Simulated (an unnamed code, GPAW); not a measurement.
## Energy-loss spectra of AsN (model structure) at finite momentum

What would EELS show for AsN (model structure) at finite q? The structure is a model built here, which may or may not match a known phase. The cell is first relaxed with the unnamed code.

Calculated with GPAW 26.7.0; DFT, revPBE, plane-wave PAW (GPAW data sets), scalar-relativistic, RPA, finite momentum transfer.

## (1) The structure

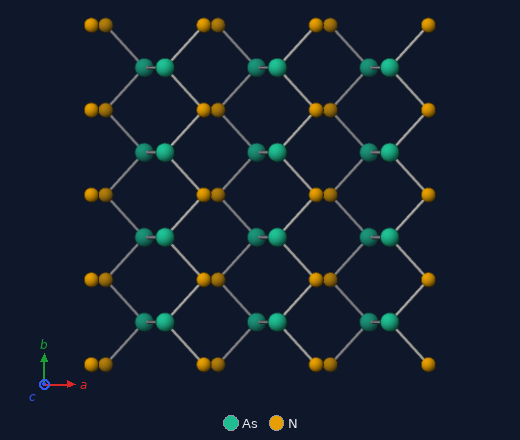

The starting structure, seen from above (arsenic teal, nitrogen orange). 3×4×1 cells are drawn. Bonds to atoms that aren't drawn are left out. Some periodic images of atoms are drawn too.

The cell holds 4 atoms: 2 As and 2 N. Its edges and angles: a = 3.985 Å, b = 3.010 Å, c = 27.888 Å, α = 90.0°, β = 90.0°, γ = 90.0°. All P replaced by N in a single layer of AsP. Vacuum lies along c. The height across the vacuum is the one that the program set for its solve, not the one typed.

## (2) Relaxation

The structure was built or cut out here, so it is relaxed before any spectrum is computed.

This step: DFT, revPBE, plane-wave PAW, default files, scalar-relativistic, relaxation (unnamed code).

Contents of input.yaml:

```yaml
crystal:
  lattice:
    - [3.98453391, 0.0, 0.0]
    - [0.0, 3.00964392, 0.0]
    - [0.0, 0.0, 18.38614449]
  atoms:
    - { symbol: As, position: [0.65624906, 0.5, 0.55558697] }
    - { symbol: As, position: [0.47109354, 0.5, 0.44441303] }
    - { symbol: "N", position: [-5.0e-09, 0.0, 0.54982135] }
    - { symbol: "N", position: [0.127342605, 0.0, 0.45017865] }
  periodic: [true, true, false]
kpoints:
  mp_grid: { grid: [6, 7, 1] }
scf:
  occupations: { method: fermi_dirac, width: 0.05 }
hamiltonian:
  xc: revpbe
output:
  forces: true
  stress: true
relax:
  f_tol: 0.02
  max_steps: 50
  cell: {}
```

On the command line:

```
$ dft run input.yaml --threads 1 --pin off --max-ram 4096MiB --backend cpu --events-out ev --progress --plain --runs-dir out
```

Numbers of over 12 decimals in the logs are rounded to 6 here.

Output:

```text
[...]
F+E_penalty+E_count = -10488.30310436 eV   max|allowed force component| = 2.145e-3 eV/Å   (the final SCF, on the basis selected at the relaxed cell)
  cell:  # Å, volume = 336.2018 Å³
    - [4.067201, 0, 0]
    - [0, 2.964048, 0]
    - [0, 0, 27.888120]
  atoms:
    - { symbol: As, position: [0.716419, 0.500000, 0.370811] }
    - { symbol: As, position: [0.410923, 0.500000, 0.288471] }
    - { symbol: N, position: [0.00753116, 0, 0.354248] }
    - { symbol: N, position: [0.119811, 0, 0.305034] }
[key lines of the parts left out:]
SCF converged after 5 iterations
Free energy (F): -10488.303104 eV
Fermi energy:    -4.264716 eV
P = ½ c Tr σ = 0.0107 N/m
```

Run time: 3 min. Hardware: 1 thread of Arm Neoverse N1, shared host; peak memory 0.54 GiB.

With the open boundary the program solves in a cell lengthened to 27.9 Å along the normal; volumes below are of that cell.

The steps of the relaxation:

```csv
step,energy less that of the first step (eV),largest force component (eV/Å),volume (Å³)
1,0.0000,5.3590,334.44
2,-0.9096,1.8665,342.51
3,-1.7231,0.9053,340.71
4,-0.6557,9.5746,335.00
5,-1.8511,0.3439,334.37
6,-1.8655,0.1725,334.26
7,-1.8679,0.0377,333.93
8,-1.8673,0.0458,335.60
9,-1.8680,0.0056,335.06
10,-1.8679,0.0031,335.34
11*,-1.8687,0.0027,335.34
12,-1.8685,0.0022,336.20
13*,-1.8688,0.0021,336.20
```

Relaxation steps marked * repeat the geometry before them on a plane-wave basis chosen anew for their cell, so energy and pressure can jump there. Relaxation step 4 was tried and not accepted.

The run keeps the 4 symmetry operations that it works with, so distortions that break them were not tested.

```csv
cell as run,before,after,change
a (Å),3.985,4.067,+2.1 %
b (Å),3.010,2.964,-1.5 %
```

The atoms that moved most (Å, along periodic axes as changes of fractional coordinates times the final cell, across vacuum about the mean position):

```csv
atom,dx,dy,dz,length
As1,0.245,0.000,0.126,0.275
As2,-0.245,0.000,-0.126,0.275
N3,0.031,0.000,-0.230,0.232
N4,-0.031,0.000,0.230,0.232
```

Final coordinates:

```cif
data_structure
_symmetry_space_group_name_H-M 'P 1'
_symmetry_Int_Tables_number 1
_cell_length_a 4.0672
_cell_length_b 2.9640
_cell_length_c 27.8881
_cell_angle_alpha 90.000
_cell_angle_beta 90.000
_cell_angle_gamma 90.000
_cell_volume 336.20
loop_
_atom_site_label
_atom_site_type_symbol
_atom_site_fract_x
_atom_site_fract_y
_atom_site_fract_z
_atom_site_occupancy
As1 As 0.71642 0.50000 0.37081 1
As2 As 0.41092 0.50000 0.28847 1
N3 N 0.00753 0.00000 0.35425 1
N4 N 0.11981 0.00000 0.30503 1
```

The relaxation ends with a largest force component of 0.0021 eV/Å.

## (3) Ground state

The self-consistent density comes first; it also tells whether there is a gap, which decides the occupations and the need for a Drude term.

This step: DFT, revPBE, plane-wave PAW (GPAW data sets), scalar-relativistic, ground state (GPAW 26.7.0).

The cell differs from the one that the last finished run ended in (c 27.888 → 18.386 Å).

Contents of gs.py:

```python
from ase import Atoms
from ase.dft.bandgap import bandgap
from gpaw import GPAW, PW, FermiDirac

atoms = Atoms(['As', 'As', 'N', 'N'],
              cell=[[4.067200642800, 0.000000000000, 0.000000000000],
                    [0.000000000000, 2.964047962400, 0.000000000000],
                    [0.000000000000, 0.000000000000, 18.386144490000]],
              scaled_positions=[[0.716419436800, 0.500000000000, 0.562446194900],
                                [0.410923163200, 0.500000000000, 0.437553805100],
                                [0.007531157200, 0.000000000000, 0.537323440300],
                                [0.119811442800, 1.000000000000, 0.462676559700]],
              pbc=[True, True, False])
atoms.calc = GPAW(mode=PW(400), xc='revPBE', kpts={'size': (6, 8, 1), 'gamma': True},
                  occupations=FermiDirac(0.05), maxiter=150, txt='gs.txt')
print('energy (eV)', atoms.get_potential_energy())
print('Fermi level (eV)', atoms.calc.get_fermi_level())
print('valence electrons', atoms.calc.get_number_of_electrons())
print('gap (eV)', bandgap(atoms.calc, output=None)[0])
print('direct gap (eV)', bandgap(atoms.calc, direct=True, output=None)[0])
atoms.calc.write('gs.gpw')
```

On the command line:

```
$ OMP_NUM_THREADS=1 python gs.py
```

Output:

```text
__  _  _
 | _ |_)|_||  |
 |__||  | ||/\| - 26.7.0

Versions:
  Python: 3.12.14
  ASE:    3.29.0
  Numpy:  2.5.5
  Scipy:  1.18.1
  Libxc:  7.0.0

Input parameters:
  mode=PW(ecut=400.0),
  kpts=MonkhorstPack(size=(6, 8, 1), gamma=True),
  maxiter=150,
  occupations=Occupations(name='fermi-dirac', width=0.05, fixmagmom=False),
  xc=XC(name='revPBE')

Diagonalizing LCAO Hamiltonian
Converting LCAO to pw mode
[...]
|         14 |         2.985 |     0.000 |
|         15 |         3.449 |     0.000 |

Gap: 0.629 eV
Transition (v -> c):
  (s=0, k=1, n=9, [0.00, 0.12, 0.00]) -> (s=0, k=9, n=10, [0.17, 0.50, 0.00])
Direct/indirect transitions are different
Direct gap: 1.425 eV
Transition at: (s=0, k=0, n=9, [0.00, 0.00, 0.00])
vacuum-level: 3.056  # V

--- standard output ---
energy (eV) -18.738294
Fermi level (eV) -1.407941
valence electrons 20.0
gap (eV) 0.628528
direct gap (eV) 1.424505
[key lines of the parts left out:]
Converged in 10 steps
Free energy:     -18.738364
dipole moment: (-11.366280, -14.870872, -0.000044)  # |e|*Ang
```

This step gave:

```
energy                 : -18.74 eV
Fermi energy           : -1.408 eV
gap on the k-mesh      : 0.6285 eV
direct gap on the mesh : 1.425 eV
electrons              : 20
```

There is a gap, 0.63 eV on this mesh (points off the mesh can give less).

## (4) Bands for the response

At the fixed density, many empty bands are solved on the mesh of the response, since the spectrum sums over them.

This step: DFT, revPBE, plane-wave PAW (GPAW data sets), scalar-relativistic, bands at fixed density (GPAW 26.7.0).

Contents of nscf.py:

```python
from ase.dft.bandgap import bandgap
from gpaw import GPAW, FermiDirac

calc = GPAW('gs.gpw').fixed_density(kpts={'size': (18, 24, 1), 'gamma': True}, nbands=57, convergence={'bands': 51},
                                    occupations=FermiDirac(0.001), txt='nscf.txt')
print('gap (eV)', bandgap(calc, output=None)[0])
print('direct gap (eV)', bandgap(calc, direct=True, output=None)[0])
print('top band over the Fermi level (eV)', min(calc.get_eigenvalues(kpt=k)[50] for k in range(len(calc.get_ibz_k_points()))) - calc.get_fermi_level())
calc.write('full.gpw', mode='all')
```

On the command line:

```
$ OMP_NUM_THREADS=1 python nscf.py
```

Output:

```text
Diagonalizing LCAO Hamiltonian
Converting LCAO to pw mode
convergence criteria:
- Maximum integral of absolute [eigenst]ate change: 4e-08 eV^2 / valence electron
maximum number of iterations: 150

SCF iterations
|iter     |      energy | eigst |  dens |
|iter:   1||             | +3.56 |       |
|iter:   2||             | +2.21 |       |
|iter:   3||             | +1.15 |       |
[...]
|iter:  14||             | -6.84 |       |
|iter:  15||             | -7.24 |       |
|iter:  16||             | -7.62c|       |
SCF steps: 16
  __  _  _
 | _ |_)|_||  |
 |__||  | ||/\| - 26.7.0

Versions:
  Python: 3.12.14
  ASE:    3.29.0
  Numpy:  2.5.5
  Scipy:  1.18.1
  Libxc:  7.0.0

Input parameters:
  mode=PW(ecut=400.0),
  convergence={'bands': 51},
  gpts=array([20, 14, 90]),
  kpts=MonkhorstPack(size=(18, 24, 1), gamma=True),
  maxiter=150,
  nbands=57,
  occupations=Occupations(name='fermi-dirac', width=0.001, fixmagmom=False),
  parallel={},
  xc=XC(name='revPBE')

--- standard output ---
gap (eV) 0.628528
direct gap (eV) 1.424505
top band over the Fermi level (eV) 18.112088
```

## (5) Loss at finite momentum

At finite momentum transfer the loss function −Im 1/ε shows plasmons and single-particle transitions.

This step: DFT, revPBE, plane-wave PAW (GPAW data sets), scalar-relativistic, RPA, finite momentum transfer (GPAW 26.7.0).

Contents of eels.py:

```python
import numpy as np
from gpaw.response.df import DielectricFunction

df = DielectricFunction('full.gpw', frequencies={'type': 'nonlinear', 'domega0': 0.03, 'omega2': 8},
                        ecut=30,
                        eta=0.1,
                        nbands=51,
                        truncation='2D',
                        txt='df.txt')
for i, q_c in enumerate([[0.0000000000, 0.0833333333, 0.0000000000], [0.0000000000, 0.2500000000, 0.0000000000], [0.0000000000, 0.5000000000, 0.0000000000]]):
    df.get_eels_spectrum(xc='RPA', q_c=np.array(q_c), filename=f'eels_{i}.csv')
```

On the command line:

```
$ OMP_NUM_THREADS=1 python eels.py
```

Output:

```text
Using integrator: PointIntegrator
NonLinearFrequencyDescriptor(from 0.000 to 43.235 eV, 446 points)
Nonperiodic BCs:  [False False  True]
Using integrator: PointIntegrator
NonLinearFrequencyDescriptor(from 0.000 to 43.235 eV, 446 points)
Nonperiodic BCs:  [False False  True]

Calculating chi0 body with:
    Ground state adapter containing:
    Number of spins: 1
    Number of kpoints: 432
    Number of irreducible kpoints: 130
    Number of completely occupied states: 10
    Number of partially occupied states: 10

    Linear response parametrization:
    q_c: [0.0, 0.0833333333, 0.0]
    Number of frequency points: 446
    Planewave cutoff: 30.0
    Number of bands: 51
    Number of planewaves: 83
    Broadening (eta): 0.1

Integrating chi0 body.

Symmetries of q_c:
    Direct symmetries (Uq -> q): 1
    Indirect symmetries (TUq -> q): 1
In total 2 allowed symmetries.

240 groups of equivalent kpoints. 44.444444% reduction.

Integral kind: spectral function
```

Read-outs, printed or worked out from the files:

- centre of weight of the strongest loss peak in the window: 13.02 eV

The loss function −Im 1/ε(q,E) has structure finer than the step of the table below, so its rows give means over 1 eV, whole bins alone (the curve runs from 0 to 18.0 eV). Peaks (eV: height): q = 0.18 Å⁻¹ 6.2: 0.468, 12.5: 1.27; q = 0.53 Å⁻¹ 13.9: 0.467, 16.0: 0.516; q = 1.06 Å⁻¹ 8.9: 0.116, 12.3: 0.182, 14.9: 0.225, 15.8: 0.246.

The momentum lies along (0.00, 1.00, 0.00); shown as far as the bands summed reach, 18 eV; for a sheet the height is as the program scales it. The loss function −Im 1/ε(q,E) by energy loss; means over each step:

```csv
energy loss (eV),q = 0.18 Å⁻¹,q = 0.53 Å⁻¹,q = 1.06 Å⁻¹
1,0.00429,0.00123,5.2e-4
2,0.0629,0.00704,0.00345
3,0.119,0.0239,0.0120
4,0.163,0.0745,0.0480
5,0.227,0.118,0.0449
6,0.387,0.0875,0.0431
7,0.337,0.134,0.0640
8,0.372,0.128,0.0936
9,0.495,0.160,0.102
10,0.636,0.163,0.0887
11,0.916,0.191,0.117
12,1.17,0.288,0.166
13,1.18,0.377,0.152
14,0.995,0.429,0.175
15,0.915,0.396,0.205
16,0.701,0.470,0.227
17,0.641,0.470,0.212
```

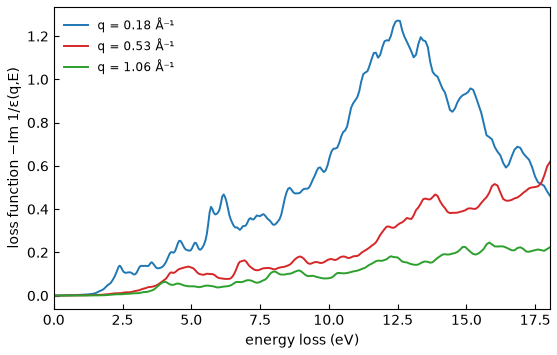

Loss function −Im 1/ε(q,E) against energy loss.

## (6) What came out

```yaml
centre_of_weight_of_the_strongest_loss_peak_in_the_window: 13.0 eV
```

**Reading.** At q = 0.18 Å⁻¹ the loss function has distinct maxima near 12.5 eV, 13.4 eV, 15.2 eV and 16.9 eV. Heights and fine structure depend on the k-mesh and the broadening typed. The window ends at 18 eV, and stronger loss can lie above it. Excitons are missing, and the revPBE gap shifts the onset of loss.

[Machine, clock and banner lines and Python warnings are left out of the logs.]

[Logs are printed without paths, hosts, clocks, repeated set-up lines and the standing remarks that a program may print on its own settings, such as how far it seeks lower states.]

[Hosts, paths, dates, database ids (printed as entryN), source tags and the programs' standing remarks are cut or masked in the printed files.]
